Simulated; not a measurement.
# V_S (site 2) (+1) in a 56-atom cell of SrAl2S4 (Cccm), part 2 of 2

Wanted: the geometry of V_S (site 2) at charge +1 in SrAl2S4 (Cccm), and the states that it brings. We take a cell of 56 host atoms with 1 S taken out.

Plane-wave PAW DFT, PBEsol; relaxation and single points of a defect supercell at fixed charge in a uniform background.

So far: The starting structure; Relaxing the atoms, PBEsol.

### 3. Single point on the relaxed structure

Level of this step: plane-wave PAW DFT, PBEsol; single point of a charged defect supercell on the structure relaxed with PBEsol.

The relaxed structure is kept and the sampling changed to a 2×2×2 shifted mesh. This run also reports how far each state near the gap is spread, and the spin density at the nuclei.

The sampling is now a 2×2×2 shifted mesh.

qp1_M1.point/input.yaml reads:

```yaml
crystal:
  checkpoint: "../qp1_M1.relax.run"
  host: checkpoint
total_charge: 1
basis:
  ecutwfc: 420
  xc_grid: 2
hamiltonian:
  xc: pbesol
kpoints:
  mp_grid: { grid: [2, 2, 2], shift: [0.5, 0.5, 0.5] }
magnetization:
  spin_polarized: true
  initial_magnetization: 1
  spin_locking: { lock_magnetization: hard }
scf:
  occupations: { method: fermi_dirac, width: 0.01 }
  max_iter: 60
output:
  forces: true
  eigenvalues: true
  charged_corrections:
    epsilon: [5.15, 4.65, 4.64]
    static_epsilon: [9.32, 8.46, 7.92]
    defect_position: [0.419435, 0.419435, 0.830565]
  eigenstates: { localisation: true }
  populations: true
  efg: {}
  band_densities: [{ bands: [v1, v1] }, { bands: [c1, c1] }]
  write_density: true
  write_potential: true
  volumetric_format: npy
  elf: true
checkpoint:
  read: "../qp1_M1.relax.run"
  write: "../qp1_M1.point.run"
  compress: false
  write_wavefunctions: false
  write_every: 100000
```

The run is started by

```
$ dft run input.yaml --threads 4 --pin off --max-ram 6594MiB --backend cpu --events-out ev --progress --plain --runs-dir out
```

Numbers of over 12 decimals in the logs are rounded to 6 here.

Log:

```text
[...]
crystal.checkpoint: the structure is that of <dir>, a `relax` run, at its step 5: its result, under pbesol at a charge of 1 e; 55 atoms read, 0 with a starting moment; crystal.structure_sha256 for this input is
Sr: output.efg is read without spin–orbit coupling, which moves field gradients at and beside such atoms by some per cent and up to a factor of two; PAW files take it under magnetization.noncollinear and magnetization.spin_orbit
[...]
Crystal: 55 atoms, lattice volume = 1277.713 Å³
Basis set: ecut = 420 eV, 24919 PW (Γ), exchange–correlation on 200×162×160 points (8 copies of the dense FFT grid, shifted against one another)
Bands: 212, of which v1, the nominal top of the filled ones, is band 157 counted from 1 (156 counted from 0)
Symmetry: 1 space group operations
[...]
k-points: 4 of 8 (time reversal used)
[...]
Stability of the state it starts from, as read at its close in the collinear treatment: not read negative (Ritz values of 1 − χ₀K, real part plus size of imaginary part, from 1.1 to 1.5, by its mixing steps under no symmetry); [...]
Starting moments: Σ|m| = 1 μB on 55 of 55 sites; this step starts from the density that it was given
[...]
iter 1 solved again at ethr=9.91e-7 eV; its pass at ethr=3.10e-3 eV (dr2=3.10e-3 eV) is discarded
[...]
SCF iter   7: F=-63846.892267 eV  HF=-63846.892267 eV  |F-HF|=5.06e-9  |Δ(HF+E_count)|=   1.61e-7  Δρ=3.51e-7 (↑3.41e-7 ↓3.51e-7)  dr2=1.71e-8  dr2_m=3.77e-11  M=1.000 μB ∫|m|=1.035 μB  ethr=2.99e-11  ⟨swp⟩=9.0  Hψ=10182  notcnv=0
SCF 1 converged in 7 iterations: F = -63846.892267 eV  dr2 = 1.71e-8
[...]
SCF converged after 7 iterations
[...]
Magnetization: 1.0000 μB (157.0000 up, 156.0000 down)
Absolute magnetization: 1.0376 μB (∫|ρ↑−ρ↓|, with the PAW one-centre terms)
[...]
Per-site moments (μB) at R_I (Å): [(0.000757429, 1.258334), (0.000197534, 1.250890), (0.000760033, 1.258066), [... 52 left out ...]
Free energy (F): -63846.892267 eV
[...]
Internal energy: -63846.892267 eV  (E = F + TS)
E sigma→0 (E₀):  -63846.892267 eV
Fermi energy:    5.651839 (↑ 6.342112, ↓ 5.174622) eV
[...]
--- Forces (eV/Å), atoms counted from 1 ---
  atom   1  Sr    -0.00846017    -0.00201425    -0.00086975
  atom   2  Sr    -0.00455161     0.01252509    -0.00412561
  [... 3 atoms left out ...]
  atom   6  Sr    -0.00800647     0.00814840    -0.00769050
  [... 1 atom left out ...]
  atom   8  Sr     0.00771201    -0.00731583    -0.00790781
  [... 3 atoms left out ...]
  atom  12  Al     0.04521424    -0.00265269    -0.01030130
  [... 1 atom left out ...]
  atom  14  Al    -0.04749297     0.00088188    -0.01151738
  [... 6 atoms left out ...]
  atom  21  Al     0.00376302     0.01488120     0.01238816
  [... 6 atoms left out ...]
  atom  28  S     -0.03333170     0.01972584     0.00466236
  [... 1 atom left out ...]
  atom  30  S      0.03417008    -0.02326688     0.00426622
  [... 17 atoms left out ...]
  atom  48  S     -0.00021564    -0.00061523     0.02516937
  atom  49  S     -0.03965271    -0.00092811    -0.00558438
  [... 2 atoms left out ...]
  atom  52  S      0.03981995     0.00191147    -0.00404346
  [... 3 atoms left out ...]
  max |Σ_I F_I| component: 9.35e-6 eV/Å
--- PAW observables at the nuclei: V_zz in 10²¹ V/m², potentials from the cell's mean, atoms counted from 1 ---
  [... 10 lines on atoms farther from the defect left out ...]
  atom   6  Sr V_zz =    +4.859317   η = 0.6536   by run symmetry: allowed
            electrostatic potential = -5505.950882 V   contact ρ = 400380.789023 e/Å³   contact ρ_s (e/Å³): all electrons -0.005619, valence -0.005540
  [... 2 lines on atoms farther from the defect left out ...]
  atom   8  Sr V_zz =    +4.863941   η = 0.6501   by run symmetry: allowed
[...]
atom  12  Al V_zz =    +3.737486   η = 0.5113   by run symmetry: allowed
[...]
atom  14  Al V_zz =    +3.751985   η = 0.5108   by run symmetry: allowed
[...]
atom  21  Al V_zz =    -1.212273   η = 0.3086   by run symmetry: allowed
[...]
atom  28  S  V_zz =    +5.287514   η = 0.9453   by run symmetry: allowed
[...]
atom  30  S  V_zz =    +5.287456   η = 0.9463   by run symmetry: allowed
[...]
atom  48  S  V_zz =    -7.026888   η = 0.3037   by run symmetry: allowed
[...]
atom  49  S  V_zz =    -5.217050   η = 0.5392   by run symmetry: allowed
[...]
atom  52  S  V_zz =    -5.221254   η = 0.5404   by run symmetry: allowed
[...]
F Makov-Payne    = n/a  (the rows are of the electrons' constant alone; dft place-levels tells what screens the charge)
[...]
--- Band table (eV; the first three rows and the last of 8) ---
[...]
[... further k-points left out ...]
--- Löwdin populations: 55 sites ---
  site symbol       q [e]    m [muB]
     0     Sr      8.3201     0.0010
     1     Sr      8.3176     0.0019
  [... 3 atoms left out ...]
     5     Sr      8.3142     0.0046
  [... 1 atom left out ...]
     7     Sr      8.3141     0.0046
  [... 3 atoms left out ...]
    11     Al      2.5498     0.3188
  [... 1 atom left out ...]
    13     Al      2.5492     0.3177
  [... 6 atoms left out ...]
    20     Al      2.4423     0.0015
  [... 6 atoms left out ...]
    27      S      6.5319     0.0286
  [... 1 atom left out ...]
    29      S      6.5319     0.0286
  [... 17 atoms left out ...]
    47      S      6.4743     0.1507
    48      S      6.5742     0.0015
  [... 2 atoms left out ...]
    51      S      6.5743     0.0015
  [... 3 atoms left out ...]
  spilling = 0.012339 (of n_electrons = 313.000000)
--- Band densities, each state counted as filled ---
  window                                       electrons  max residual (eV)  cut levels
  bands: [v1, v1]                    1.000000 + 1.000000             3.8e-4           0
  bands: [c1, c1]                    1.000000 + 1.000000             2.6e-4           0
```

Run time: 2.6 min. Hardware: 4 threads of Arm Neoverse V2, shared host; peak memory 5.2 GiB.

The column dr2 measures how far the density is from self-consistency, as an energy; F and HF (Harris–Foulkes) agree once it is small.

Under PBEsol at a 2×2×2 shifted mesh the largest force component on this structure is 0.05 eV/Å.

States next to the filling edge at the first k-point, on the run's own zero (eigenstates.tsv). The participation number counts the atoms that a state is spread over, of 55; bands count from 0.

```csv
spin,band,energy (eV),occupation,participation,largest share on,share
down,150,3.884,1.00,24.6,S51,0.08
down,151,3.970,1.00,18.9,S54,0.10
down,152,4.069,1.00,21.2,S47,0.11
down,153,4.093,1.00,27.4,S53,0.09
down,154,4.190,1.00,22.9,S44,0.07
down,155,4.223,1.00,20.8,S34,0.07
down,156,6.088,0.00,6.3,Al12,0.26
down,157,7.952,0.00,9.6,Al14,0.22
down,158,8.293,0.00,43.1,Sr6,0.05
down,159,8.391,0.00,43.1,Sr7,0.05
down,160,8.407,0.00,37.9,Sr8,0.06
up,151,3.955,1.00,18.5,S54,0.10
up,152,4.062,1.00,20.4,S47,0.12
up,153,4.086,1.00,27.8,S53,0.09
up,154,4.188,1.00,22.8,S44,0.07
up,155,4.221,1.00,20.8,S34,0.07
up,156,5.173,1.00,6.4,Al12,0.25
up,157,7.491,0.00,6.9,Al14,0.26
up,158,8.257,0.00,39.4,Al12,0.06
up,159,8.347,0.00,32.9,Al14,0.07
up,160,8.364,0.00,43.8,Sr7,0.05
up,161,8.443,0.00,45.0,Al15,0.04
```

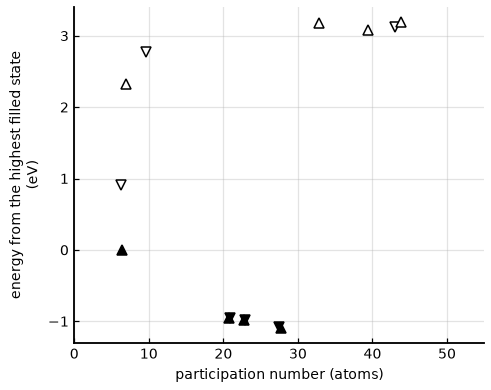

States next to the filling edge at the first k-point: energy against spread. Filled marks are occupied, open marks empty; triangles up and down are the spins.

Under PBEsol at the first k-point of a 2×2×2 shifted mesh, the highest filled state is spin up, spread over 6 of 55 atoms, and the lowest empty one, 0.91 eV above it, is spin down, spread over 6 of 55 atoms.

Löwdin populations of the atoms near the centre, and their excess over far atoms of the same element, which can also hold differences between inequivalent host sites (the log counts sites from 0):

```
atom  distance from the centre (Å)  electrons  excess
Al14                          2.38      2.549   0.103
Al12                          2.39      2.550   0.104
 Sr6                          3.25      8.314  -0.006
 Sr8                          3.25      8.314  -0.006
 S49                          3.41      6.574   0.011
 S52                          3.42      6.574   0.011
 S48                          3.55      6.474  -0.089
 S30                          3.68      6.532  -0.032
```

The largest moments in the atoms' spheres: S48 0.09, Al12 0.05, Al14 0.05, S28 0.02, S30 0.02, S25 0.01 μB.

Contact couplings A = (2/3) μ0 ge μB gN μN ρs / (2S h), for each element's most abundant magnetic isotope:

| atom | isotope | distance from the centre (Å) | contact spin density (e/Å³) | A (MHz) |
| --- | --- | --- | --- | --- |
| Al12 | 27Al | 2.39 | 0.976 | 168.5 |
| Al14 | 27Al | 2.38 | 0.968 | 167.3 |
| S48 | 33S | 3.55 | 0.153 | 7.8 |
| Al19 | 27Al | 5.61 | 0.0241 | 4.2 |
| Al24 | 27Al | 5.62 | 0.0241 | 4.2 |
| S31 | 33S | 3.88 | 0.0630 | 3.2 |
| S25 | 33S | 3.87 | 0.0628 | 3.2 |
| S32 | 33S | 3.83 | 0.0613 | 3.1 |
| S26 | 33S | 3.84 | 0.0608 | 3.1 |
| S28 | 33S | 3.69 | 0.0549 | 2.8 |

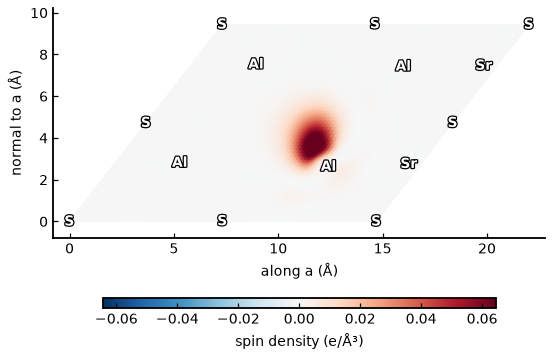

Spin density in the ac plane at fractional y = 0.417, through the centre, with atoms of Sr and Al and S within 0.45 Å of it.

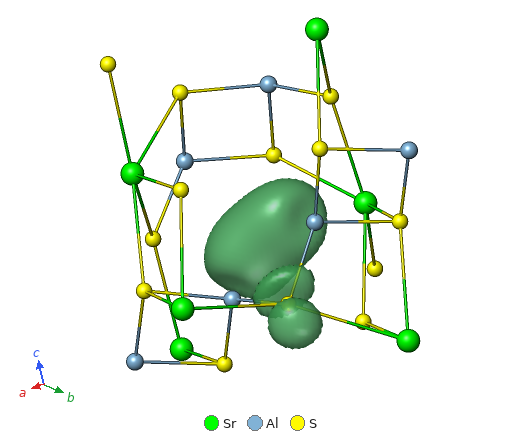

Surface of spin density = 0.021 e/Å³, which holds about 50 % of the integral of its size. Atoms within 5.5 Å of the centre are drawn.

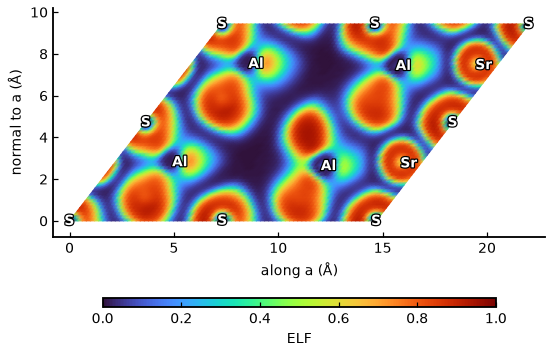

ELF in the ac plane at fractional y = 0.417, through the centre, with atoms of Sr and Al and S within 0.45 Å of it. It is the smooth field of the valence electrons, not physical close to the nuclei.

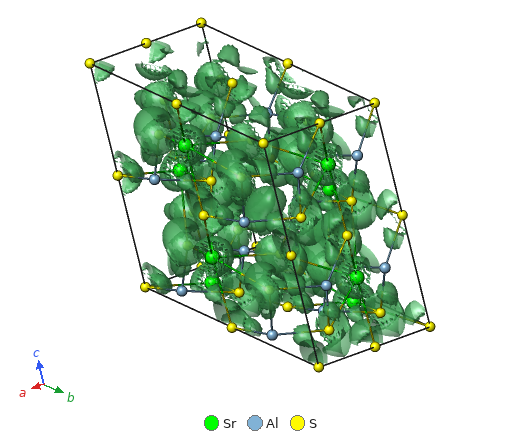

Surface of ELF = 0.85. Bonds to atoms that aren't drawn are left out.

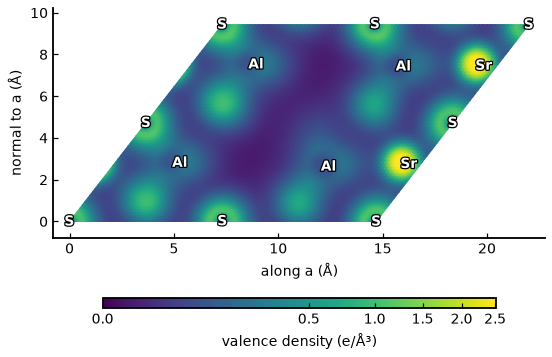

Valence density in the ac plane at fractional y = 0.417, through the centre, with atoms of Sr and Al and S within 0.45 Å of it. It is the smooth field of the valence electrons, not physical close to the nuclei. The colour scale is stretched toward low values.

From the caveats of place-levels on the PBEsol run of this state at a 2×2×2 shifted mesh, each cut to its opening words:

- charge +1 (1 μB): how wide its charge is, is not read beside other atoms or cores, and a band state would take no correction
- charge +1 (1 μB): its displacements don't fall off away from the defect: farther atoms stand 0.029 Å off the host's places

### 4. What came out

```json
{
  "charge": "+1",
  "total moment": "1.00 μB, locked in the input",
  "energy gained in the first finished relaxation of this state as set up": "1.20 eV, from the randomly displaced start",
  "largest displacement from the ideal sites": "0.15 Å",
  "atoms nearest to the centre": "Al 2.38, Al 2.39, Sr 3.25, Sr 3.25, S 3.41, S 3.42 Å",
  "highest filled state at the first k-point": "spin up, spread over 6 of 55 atoms",
  "lowest empty state at the first k-point": "0.91 eV above it, spin down, spread over 6 of 55 atoms",
  "largest contact hyperfine coupling": "169 MHz (27Al, Al12)"
}
```

**Reading.** At charge +1 the cell relaxes by 1.20 eV from its start (a figure that depends in part on that start) in its first finished relaxation; after the last one (PBEsol) atoms stand up to 0.15 Å from the ideal sites; at the first k-point the highest filled state is spread over 6 of 55 atoms and the lowest empty one lies 0.91 eV above it. place-levels (PBEsol) holds charge +1 at 1 μB, and puts (+2/+1) at 1.45 eV (no change of the lowest state) and (+1/0) at 1.08 eV (no change of the lowest state) above the valence top, with a gap of 3.80 eV. The energy fell by 1.197 eV from the randomly displaced start; against the sites as typed, Al14 ends farthest off, by 0.15 Å, once the mean shift is taken out. Keep in mind: PBEsol makes the gap too small and tends to spread out bound carriers.

[Logs are printed without paths, hosts, clocks, repeated set-up lines and the standing remarks that a program may print on its own settings, such as how far it seeks lower states.]

[Hosts, paths, dates, database ids (printed as entryN), source tags and the programs' standing remarks are cut or masked in the printed files.]

[A defect's name tells the site on which it was built; relaxed atoms can leave that site.]

[For some hosts the program warned that the k-mesh of the response run may be too coarse for force constants and the static dielectric constant; such warnings are not shown here.]
